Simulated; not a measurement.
# Spin waves in Rb₂MnF₄

Rb₂MnF₄ (space group I4/mmm, No. 139), a = 4.200 Å and c = 13.770 Å. Magnons computed with PBEsol with a Hubbard term (U − J = 4.0 eV on Mn, a chosen value on which the result depends), from exchange couplings between the atomic moments.

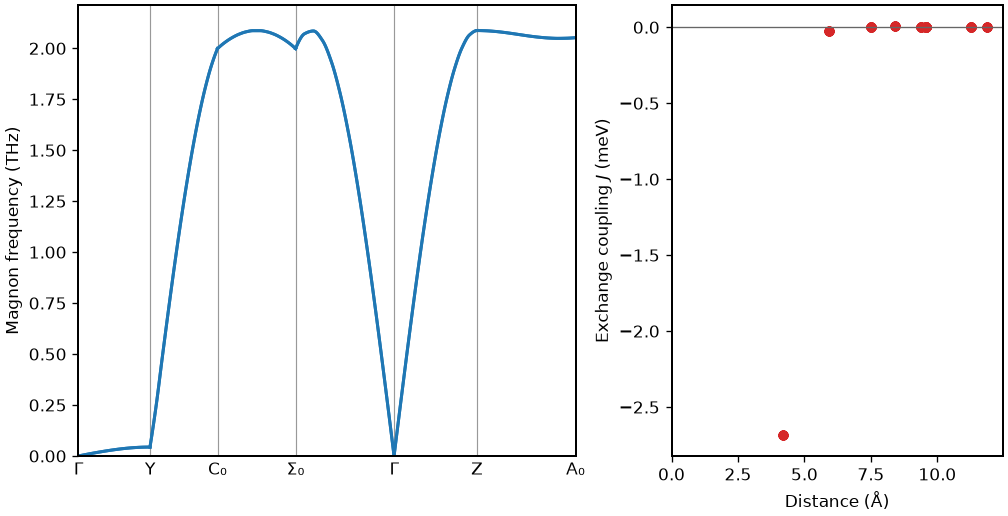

The order computed is antiferromagnetic, with moments of 4.19 μB on Mn. It is the lowest of the few orders that were tried for this material, which needn't be the order found in nature. Two branches, one for each magnetic atom of the cell and coinciding, reach up to 2.09 THz, at Z. From Γ towards Y the energy starts out roughly in proportion to the wavevector, as it should in an antiferromagnet. The right-hand panel shows the strongest couplings. The largest, −2.7 meV between Mn atoms 4.20 Å apart, favours antiparallel moments. Energies are minus the sum of J e·e′ over all pairs, each counted twice, with unit vectors e. The energy of a magnon is set by couplings divided by the moment that turns. Here that is 5.0 μB an atom, more than the 4.2 μB inside the region counted as the atom: part of the spin density lies outside it. The path runs in the Brillouin zone of the magnetic cell, which is smaller than that of the crystal. Spin–orbit coupling, which would open a small gap at Γ, is left out.

The run (SCF, exchange couplings and bands, from a saved state, PBEsol+U, spin-polarised, Rb2MnF4, 14 atoms, k-mesh 8×8×4, cutoff 420 eV) took 65 min on 4 threads of Arm Neoverse V2, shared host. The earlier runs whose files it reads are not counted.
